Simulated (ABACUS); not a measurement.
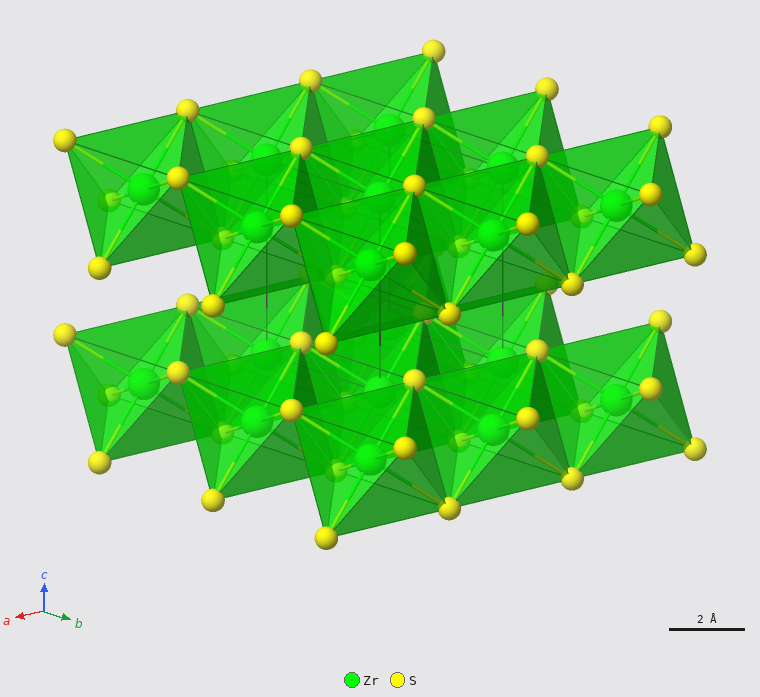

Fig. 1: The input geometry (polyhedral view of the cell of the calculation, repeated 2 × 2 × 1, seen at an oblique angle; polyhedra are completed across the faces of the cell).

## Band-structure run of ZrS₂ (part 1 of 2)

System: ZrS₂ (P-3m1, 3 atoms in the cell).
Method: Kohn-Sham DFT of a periodic cell, PBE, SG15 ONCV 1.2 PBE, no spin polarisation (ABACUS 3.10.1).

The structure derives from a Materials Project entry. It belongs to a series of runs on one base structure; here: bands on the converged density.

Input
```
INPUT_PARAMETERS
suffix              ZrS2
calculation         nscf
basis_type          lcao
pseudo_dir          ./
orbital_dir         ./
symmetry            -1
dft_functional      pbe
ecutwfc             100.0
pseudo_rcut         10
nspin               1
nbands              22
ks_solver           genelpa
smearing_method     fd
smearing_sigma      0.00367493
scf_thr             1e-07
scf_nmax            100
mixing_type         broyden
mixing_beta         0.7
init_chg            file
out_band            1
```

File STRU
```
ATOMIC_SPECIES
Zr 91.2240 Zr_ONCV_PBE-1.2.upf
S 32.0600 S_ONCV_PBE-1.2.upf

NUMERICAL_ORBITAL
Zr_confined-atom_8au_4s3p3d1f.orb
S_confined-atom_7au_3s3p2d1f.orb

LATTICE_CONSTANT
1.8897261246

LATTICE_VECTORS
3.6913825498 0.0000000000 0.0000000000
-1.8456912749 3.1968310632 0.0000000000
0.0000000000 0.0000000000 6.0410770100

ATOMIC_POSITIONS
Direct

Zr
0.0
1
0.0000000000 0.0000000000 0.0000000000 1 1 1

S
0.0
2
0.3333333333 0.6666666667 0.2379099700 1 1 1
0.6666666667 0.3333333333 0.7620900300 1 1 1
```

File KPT
```
K_POINTS
12
Line
0.00000000 0.00000000 0.00000000 10 // G
0.50000000 0.00000000 0.00000000 10 // M
0.33333333 0.33333333 0.00000000 10 // K
0.00000000 0.00000000 0.00000000 10 // G
0.00000000 0.00000000 0.50000000 10 // A
0.50000000 0.00000000 0.50000000 10 // L
0.33333333 0.33333333 0.50000000 10 // H
0.00000000 0.00000000 0.50000000 1 // A
0.50000000 0.00000000 0.50000000 10 // L
0.50000000 0.00000000 0.00000000 1 // M
0.33333333 0.33333333 0.00000000 10 // K
0.33333333 0.33333333 0.50000000 1 // H
```

Command:
```bash
OMP_NUM_THREADS=1 mpirun -np 4 abacus > log
```

The program's output
```
ABACUS v3.10.1

               Atomic-orbital Based Ab-initio Computation at UStc

 ------------------------------------------------------------------------------------

 READING GENERAL INFORMATION
                           global_out_dir = OUT.ZrS2/
                           global_in_card = INPUT
                               pseudo_dir = ./
                              orbital_dir = ./
                                    DSIZE = 4
                                    GSIZE = 1

 READING UNITCELL INFORMATION
                                    ntype = 2
                  lattice constant (Bohr) = 1.88973
              lattice constant (Angstrom) = 1

 READING ATOM TYPE 1
                               atom label = Zr
                      L=0, number of zeta = 4
                      L=1, number of zeta = 3
                      L=2, number of zeta = 3
                      L=3, number of zeta = 1
             number of atom for this type = 1

 READING ATOM TYPE 2
                               atom label = S
                      L=0, number of zeta = 3
                      L=1, number of zeta = 3
                      L=2, number of zeta = 2
                      L=3, number of zeta = 1
             number of atom for this type = 2

                        TOTAL ATOM NUMBER = 3
DIRECT COORDINATES
    atom                   x                   y                   z     mag                  vx                  vy                  vz
taud_Zr1            0.0000000000        0.0000000000        0.0000000000  0.0000        0.0000000000        0.0000000000        0.0000000000
taud_S1            0.3333333333        0.6666666667        0.2379099700  0.0000        0.0000000000        0.0000000000        0.0000000000
taud_S2            0.6666666667        0.3333333333        0.7620900300  0.0000        0.0000000000        0.0000000000        0.0000000000

                          Volume (Bohr^3) = 481.083
                             Volume (A^3) = 71.289

 Lattice vectors: (Cartesian coordinate: in unit of a_0)
             +3.69138                  +0                  +0
             -1.84569            +3.19683                  +0
                   +0                  +0            +6.04108
 Reciprocal vectors: (Cartesian coordinate: in unit of 2 pi/a_0)
            +0.270901           +0.156405                  -0
                   -0            +0.31281                  -0
                   +0                  -0           +0.165533
 The esolver type has been set to : ksdft_lcao

                PAO radial cut off (Bohr) = 10

 Read in pseudopotential file is Zr_ONCV_PBE-1.2.upf
                     pseudopotential type = NC
          exchange-correlation functional = PBE
                 nonlocal core correction = 0
                        valence electrons = 12
                                     lmax = 2
                           number of zeta = 0
                     number of projectors = 6
                           L of projector = 0
                           L of projector = 0
                           L of projector = 1
                           L of projector = 1
                           L of projector = 2
                           L of projector = 2
                PAO radial cut off (Bohr) = 10

 Read in pseudopotential file is S_ONCV_PBE-1.2.upf
                     pseudopotential type = NC
          exchange-correlation functional = PBE
                 nonlocal core correction = 0
                        valence electrons = 6
                                     lmax = 1
                           number of zeta = 0
                     number of projectors = 4
                           L of projector = 0
                           L of projector = 0
                           L of projector = 1
                           L of projector = 1
     initial pseudo atomic orbital number = 0

 SETUP THE ELECTRONS NUMBER
            electron number of element Zr = 12
      total electron number of element Zr = 12
             electron number of element S = 6
       total electron number of element S = 12
            AUTOSET number of electrons:  = 24
                           occupied bands = 12
                                   NLOCAL = 93
                                   NBANDS = 22
                                   NBANDS = 22
                                   NLOCAL = 93

%%%%%%%%%%%%%%%%%%%%%%%%%%%%%%%%%%%%%%%%%%%%%%%%%%%%%%%%%%%%%%%%%%%%%%%%%%%%%%%%%%%%%%%%%%%%%%%%%%%%%%%%%%
 Warning: the number of valence electrons in pseudopotential > 4 for Zr: [Kr] 4d2 5s2
 Pseudopotentials with additional electrons can yield (more) accurate outcomes, but may be less efficient.
 If you're confident that your chosen pseudopotential is appropriate, you can safely ignore this warning.
%%%%%%%%%%%%%%%%%%%%%%%%%%%%%%%%%%%%%%%%%%%%%%%%%%%%%%%%%%%%%%%%%%%%%%%%%%%%%%%%%%%%%%%%%%%%%%%%%%%%%%%%%%

 SETUP THE PLANE WAVE BASIS
 energy cutoff for charge/potential (unit:Ry) = 400
            fft grid for charge/potential = [ 45, 45, 75 ]
                        fft grid division = [ 5, 5, 5 ]
        big fft grid for charge/potential = [ 9, 9, 15 ]
                                     nbxx = 324
                                     nrxx = 40500

 SETUP PLANE WAVES FOR CHARGE/POTENTIAL
                    number of plane waves = 64909
                         number of sticks = 1345

 PARALLEL PW FOR CHARGE/POTENTIAL
     PROC   COLUMNS(POT)             PW
        1            336          16226
        2            337          16231
        3            336          16228
        4            336          16224
 --------------- sum -------------------
        4           1345          64909
                            number of |g| = 2854
                                  max |g| = 36.1782
                                  min |g| = 0

----------- Double Check Mixing Parameters Begin ------------
mixing_type: broyden
mixing_beta: 0.7
mixing_gg0: 1
mixing_gg0_min: 0.1
mixing_ndim: 8
----------- Double Check Mixing Parameters End ------------

 SETUP K-POINTS
                                    nspin = 1
                                   nkstot = 93
K-POINTS DIRECT COORDINATES
 KPOINTS    DIRECT_X    DIRECT_Y    DIRECT_Z  WEIGHT
       1  0.00000000  0.00000000  0.00000000  1.0000
       2  0.05000000  0.00000000  0.00000000  1.0000
       3  0.10000000  0.00000000  0.00000000  1.0000
       4  0.15000000  0.00000000  0.00000000  1.0000
       5  0.20000000  0.00000000  0.00000000  1.0000
       6  0.25000000  0.00000000  0.00000000  1.0000
       7  0.30000000  0.00000000  0.00000000  1.0000
       8  0.35000000  0.00000000  0.00000000  1.0000
       9  0.40000000  0.00000000  0.00000000  1.0000
      10  0.45000000  0.00000000  0.00000000  1.0000
      11  0.50000000  0.00000000  0.00000000  1.0000
      12  0.48333333  0.03333333  0.00000000  1.0000
      13  0.46666667  0.06666667  0.00000000  1.0000
      14  0.45000000  0.10000000  0.00000000  1.0000
      15  0.43333333  0.13333333  0.00000000  1.0000
      16  0.41666666  0.16666666  0.00000000  1.0000
      17  0.40000000  0.20000000  0.00000000  1.0000
      18  0.38333333  0.23333333  0.00000000  1.0000
      19  0.36666666  0.26666666  0.00000000  1.0000
      20  0.35000000  0.30000000  0.00000000  1.0000
      21  0.33333333  0.33333333  0.00000000  1.0000
      22  0.30000000  0.30000000  0.00000000  1.0000
      23  0.26666666  0.26666666  0.00000000  1.0000
      24  0.23333333  0.23333333  0.00000000  1.0000
      25  0.20000000  0.20000000  0.00000000  1.0000
      26  0.16666666  0.16666666  0.00000000  1.0000
      27  0.13333333  0.13333333  0.00000000  1.0000
      28  0.10000000  0.10000000  0.00000000  1.0000
      29  0.06666667  0.06666667  0.00000000  1.0000
      30  0.03333333  0.03333333  0.00000000  1.0000
[... 63 further k points ...]

           k-point number in this process = 93
       minimum distributed K point number = 93

[... K-POINTS CARTESIAN COORDINATES: 93 rows ...]

[... K-POINTS DIRECT COORDINATES: 93 rows ...]

 SETUP PLANE WAVES FOR WAVE FUNCTIONS
     energy cutoff for wavefunc (unit:Ry) = 100
              fft grid for wave functions = [ 45, 45, 75 ]
                    number of plane waves = 9885
                         number of sticks = 379

 PARALLEL PW FOR WAVE FUNCTIONS
     PROC   COLUMNS(POT)             PW
        1             95           2473
        2             95           2473
        3             94           2468
        4             95           2471
 --------------- sum -------------------
        4            379           9885

 SET NONLOCAL PSEUDOPOTENTIAL PROJECTORS
 SET NONLOCAL PSEUDOPOTENTIAL PROJECTORS
 max number of nonlocal projetors among all species is 6

 -------------------------------------------
 NONSELF-CONSISTENT
 -------------------------------------------
```

The ABACUS run behind this: 3 atoms in its input, one SCF iteration, on 4 MPI ranks of Intel Xeon Platinum 8488C (Sapphire Rapids).
